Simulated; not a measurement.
# Rb2MnF4: which magnetic order is lowest, part 2 of 2

A self-consistent run ends on one state, which hangs on the start. Several orders of Rb2MnF4 are therefore started and their energies compared.

Plane-wave spin-polarised DFT; first run at LDA with U = 2.4 eV on Mn d; each input names its own settings.

So far, largest site moment (μB): step 2 (order 1, typed as ferro +) 4.18; step 3 (start 2: antiferro q=(0,0,1/2) +−) 4.15.

In doubt: couplings from runs with rigid moments are approximate, which bears on exchange couplings and what follows from them.

## 4. Start 3: antiferro q=(0,1/2,0) +−

Level of this step: LDA with U = 2.4 eV on Mn d; plane-wave spin-polarised DFT, collinear, default PAW files, self-consistent single point.

The density is converged from the given moments; the state reached depends on that start.

To compare like with like, the orbital state of the lowest run so far is carried over.

This order needs a doubled cell of 14 atoms.

This run holds the same structure in another cell (b 7.519 → 15.039 Å, c 15.039 → 7.519 Å).

Input file input.yaml:

```yaml
crystal:
  lattice:
    - [-2.11349215, 2.11349215, 6.89967366]
    - [4.2269843, -4.2269843, 13.79934732]
    - [2.11349215, 2.11349215, -6.89967366]
  atoms:
    - { symbol: Rb, position: [0.35368921, 0.176844605, 0.0] }
    - { symbol: Rb, position: [0.35368921, 0.676844605, 0.0] }
    - { symbol: Rb, position: [0.64631079, 0.323155395, 0.0] }
    - { symbol: Rb, position: [0.64631079, 0.823155395, 0.0] }
    - { symbol: Mn, position: [0.0, 0.0, 0.0], spin: 4.5 }
    - { symbol: Mn, position: [0.0, 0.5, 0.0], spin: -4.5 }
    - { symbol: F, position: [0.15274669, 0.076373345, 0.0] }
    - { symbol: F, position: [0.15274669, 0.576373345, 0.0] }
    - { symbol: F, position: [0.84725331, 0.423626655, 0.0] }
    - { symbol: F, position: [0.84725331, 0.923626655, 0.0] }
    - { symbol: F, position: [0.5, 0.0, 0.5] }
    - { symbol: F, position: [0.5, 0.5, 0.5] }
    - { symbol: F, position: [0.0, 0.25, 0.5] }
    - { symbol: F, position: [0.0, 0.75, 0.5] }
magnetization:
  spin_polarized: true
kpoints:
  mp_grid: { grid: [10, 5, 10] }
hamiltonian:
  xc: lda
  hubbard:
    occupation_matrices:
      a2_more:
        matrix:
          - [0.9946, 0.0, 0.0, 0.0, 0.0]
          - [0.0, 0.998, 0.0, 0.0, 0.0]
          - [0.0, 0.0, 0.998, 0.0, 0.0]
          - [0.0, 0.0, 0.0, 0.9928, 0.0]
          - [0.0, 0.0, 0.0, 0.0, 0.998]
      a2_less:
        matrix:
          - [0.1006, 0.0, 0.0, 0.0, 0.0]
          - [0.0, 0.0358, 0.0, 0.0, 0.0]
          - [0.0, 0.0, 0.0358, 0.0, 0.0]
          - [0.0, 0.0, 0.0, 0.0955, 0.0]
          - [0.0, 0.0, 0.0, 0.0, 0.0334]
    sites:
      - { site: 4, l: d, u_eff: 2.4, starting_ns: [{ spin: up, occupation_matrix: a2_more }, { spin: down, occupation_matrix: a2_less }] }
      - { site: 5, l: d, u_eff: 2.4, starting_ns: [{ spin: up, occupation_matrix: a2_less }, { spin: down, occupation_matrix: a2_more }] }
    projectors: ortho-atomic
scf:
  occupations: { method: fermi_dirac, width: 0.1 }
  lower_state_search: "off"
checkpoint:
  write: ground.run
  compress: false
  write_wavefunctions: false
  write_every: 100000
```

The run is started by

```bash
> dft run input.yaml --threads 4 --pin off --max-ram 8192MiB --backend cpu --events-out ev --progress --plain --runs-dir out
```

Numbers of over 12 decimals in the logs are rounded to 6 here.

What it wrote:

```text
[...]
Crystal: 14 atoms, lattice volume = 246.558 Å³
Basis set: ecut = 420 eV, 4785 PW (Γ), FFT grids on a1+a3, a2+2a3, a3
Bands: 80, of which v1, the nominal top of the filled ones, is band 61 counted from 1 (60 counted from 0)
Symmetry: 4 space group operations
[...]
k-points: 141 of 500
[...]
Starting moments: Σ|m| = 9 μB on 2 of 14 sites
[...]
Free energy (F): -26727.928490 eV
[...]
Internal energy: -26727.928489 eV  (E = F + TS)
E sigma→0 (E₀):  -26727.928490 eV
Entropy (-TS):   -0.000001 eV (-0.000 meV/atom)
Fermi energy:    6.866161 eV
[...]
--- Specified on-site occupations, and those of the state reported ---
  electrons in the specified blocks: 10.5650 specified, 10.5562 found
[...]
Occupation matrices written to <dir>
[key lines of the parts left out:]
SCF converged after 17 iterations
Magnetization: 0.0000 μB (61.0000 up, 61.0000 down)
```

Wall time 21 s (4 threads of AMD EPYC 9R45, shared host); peak memory 3.7 GiB; 84 s of CPU time.

Site moment by atom:

| atom | site moment (μB) |
| --- | --- |
| Rb1 | 0.00 |
| Rb2 | 0.00 |
| Rb3 | 0.00 |
| Rb4 | 0.00 |
| Mn5 | 4.16 |
| Mn6 | -4.16 |
| F7 | 0.04 |
| F8 | -0.04 |
| F9 | -0.04 |
| F10 | 0.04 |
| F11 | 0.06 |
| F12 | -0.06 |
| F13 | 0.00 |
| F14 | 0.00 |

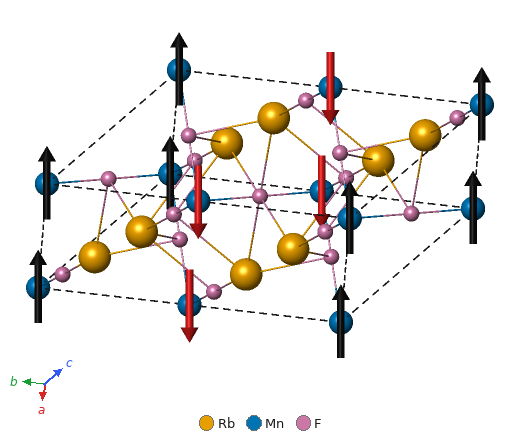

Site moment as arrows, the longest 4.16 μB. Up and down stand for the sign. Arrows give size and sign along the axis of quantisation, drawn up and down the page. The two directions have two colours. Some periodic images of atoms are drawn too.

The run ends antiferromagnetic, with moments up to 4.16 μB, 2.50 meV an atom below the first run in free energy.

## 5. Order 4, typed as ferro +

An open shell under U can end in several orbital states, so this order is run again from the occupation matrices of the lowest run so far.

Input file input.yaml:

```yaml
crystal:
  lattice:
    - [-2.11349215, 2.11349215, 6.89967366]
    - [2.11349215, -2.11349215, 6.89967366]
    - [2.11349215, 2.11349215, -6.89967366]
  atoms:
    - { symbol: Rb, position: [0.35368921, 0.35368921, 0.0] }
    - { symbol: Rb, position: [0.64631079, 0.64631079, 0.0] }
    - { symbol: Mn, position: [0.0, 0.0, 0.0], spin: 4.5 }
    - { symbol: F, position: [0.15274669, 0.15274669, 0.0] }
    - { symbol: F, position: [0.84725331, 0.84725331, 0.0] }
    - { symbol: F, position: [0.5, 0.0, 0.5] }
    - { symbol: F, position: [0.0, 0.5, 0.5] }
magnetization:
  spin_polarized: true
kpoints:
  mp_grid: { grid: [10, 10, 10] }
hamiltonian:
  xc: lda
  hubbard:
    occupation_matrices:
      a2_more:
        matrix:
          - [0.9946, 0.0, 0.0, 0.0, 0.0]
          - [0.0, 0.998, 0.0, 0.0, 0.0]
          - [0.0, 0.0, 0.998, 0.0, 0.0]
          - [0.0, 0.0, 0.0, 0.9928, 0.0]
          - [0.0, 0.0, 0.0, 0.0, 0.998]
      a2_less:
        matrix:
          - [0.1006, 0.0, 0.0, 0.0, 0.0]
          - [0.0, 0.0358, 0.0, 0.0, 0.0]
          - [0.0, 0.0, 0.0358, 0.0, 0.0]
          - [0.0, 0.0, 0.0, 0.0955, 0.0]
          - [0.0, 0.0, 0.0, 0.0, 0.0334]
    sites:
      - { site: 2, l: d, u_eff: 2.4, starting_ns: [{ spin: up, occupation_matrix: a2_more }, { spin: down, occupation_matrix: a2_less }] }
    projectors: ortho-atomic
scf:
  occupations: { method: fermi_dirac, width: 0.1 }
  lower_state_search: "off"
checkpoint:
  write: ground.run
  compress: false
  write_wavefunctions: false
  write_every: 100000
```

What it wrote:

```text
[...]
Crystal: 7 atoms, lattice volume = 123.279 Å³
Basis set: ecut = 420 eV, 2371 PW (Γ), FFT grids on a1+a3, a2+a3, a3
Bands: 40, of which v1, the nominal top of the filled ones, is band 31 counted from 1 (30 counted from 0)
Symmetry: 16 space group operations
[...]
k-points: 102 of 1000
[...]
Starting moments: Σ|m| = 4.5 μB on 1 of 7 sites
[...]
Free energy (F): -13363.946761 eV
[...]
Internal energy: -13363.946760 eV  (E = F + TS)
E sigma→0 (E₀):  -13363.946761 eV
Entropy (-TS):   -0.000001 eV (-0.000 meV/atom)
Fermi energy:    6.923304 eV
[...]
--- Specified on-site occupations, and those of the state reported ---
  electrons in the specified blocks: 5.2825 specified, 5.2725 found
[...]
Occupation matrices written to <dir>
[key lines of the parts left out:]
SCF converged after 17 iterations
Magnetization: 5.0000 μB (33.0000 up, 28.0000 down)
```

The job ended after 7.8 s (4 threads; peak memory 1.1 GiB; 29 s of CPU time).

The run ends ferromagnetic, with moments up to 4.18 μB.

It ends on the same state as the earlier run of this order.

## 6. Ranking

Lowest of the starts tried; no proof of the ground state. Ranking, by row:

| typed order | final state | order kept | energy over the lowest (meV an atom) | energy (meV a magnetic atom) | largest moment (μB) | net moment (μB a cell) | atoms |
| --- | --- | --- | --- | --- | --- | --- | --- |
| antiferro q=(0,0,1/2) +- | antiferromagnetic | yes | 0 | 0 | 4.154 | 0 | 14 |
| antiferro q=(0,1/2,0) +- | antiferromagnetic | yes | 2.318 | 16.23 | 4.165 | 0 | 14 |
| ferro + | ferromagnetic | yes | 4.816 | 33.71 | 4.177 | 5 | 7 |

## 7. Against a Heisenberg model

Couplings from a run on the lowest state (rigid moments), the nearest shells, then any above a tenth of the largest J:

| pair | distance (Å) | mean J (meV) | range within the shell (meV) |
| --- | --- | --- | --- |
| Mn–Mn | 4.23 | -4.98 | 0 |
| Mn–Mn | 5.98 | -0.0565 | 0 |
| Mn–Mn | 7.52 | -1.6e-4 | 0 |
| Mn–Mn | 8.45 | 0.0230 | 0 |
| Mn–Mn | 9.45 | 2.3e-4 | 0 |
| Mn–Mn | 9.61 | -7.5e-5 | 0 |

With E = −Σ J e·e over ordered pairs, summed pair by pair out to 11.31 Å, the orders cost (meV a magnetic atom):

| typed order | self-consistent | from the couplings |
| --- | --- | --- |
| antiferro q=(0,0,1/2) +- | 0.0 | 0.0 |
| antiferro q=(0,1/2,0) +- | 16.2 | 19.4 |
| ferro + | 33.7 | 39.8 |

## 8. Results

| Item | Value |
| --- | --- |
| lowest state found | antiferromagnetic (typed antiferro q=(0,0,1/2) +−) |
| largest site moment in that state | 4.15 μB |
| net moment a cell in that state | 0 μB |
| next state | antiferromagnetic, 16.2 meV a magnetic atom higher |

What this shows: Of the runs that finished, the antiferromagnetic state from the start «antiferro q=(0,0,1/2) +−» lies lowest, with moments up to 4.15 μB, 16 meV a magnetic atom below the next, another antiferromagnetic state. The moments on Mn change by no more than 1 % between the orders, so they keep their size. The couplings rank the orders as the self-consistent runs do; the largest miss is 6.09 meV, on an order at 33.7 meV.

What this leaves open: Only 3 distinct collinear end states were compared; further patterns, canted and longer-period orders are not in the ranking. The cell is a computed entry of a database, at its computed volume; whether it is the phase that this substance takes at low temperature was not checked, so the results belong to this structure alone. The program's own search for lower states was off in the run that this rests on.

[Logs and program files are shortened in this print: banners, set-up blocks, solver, clock and traceback lines can be left out without a mark of their own.]

[Logs are printed without paths, hosts, clocks, repeated set-up lines and the standing remarks that a program may print on its own settings, such as how far it seeks lower states.]

[Hosts, paths, dates, database ids (printed as entryN), source tags and the programs' standing remarks are cut or masked in the printed files.]

[Where a cell is said to come from a database of computed structures, the database is the Materials Project.]
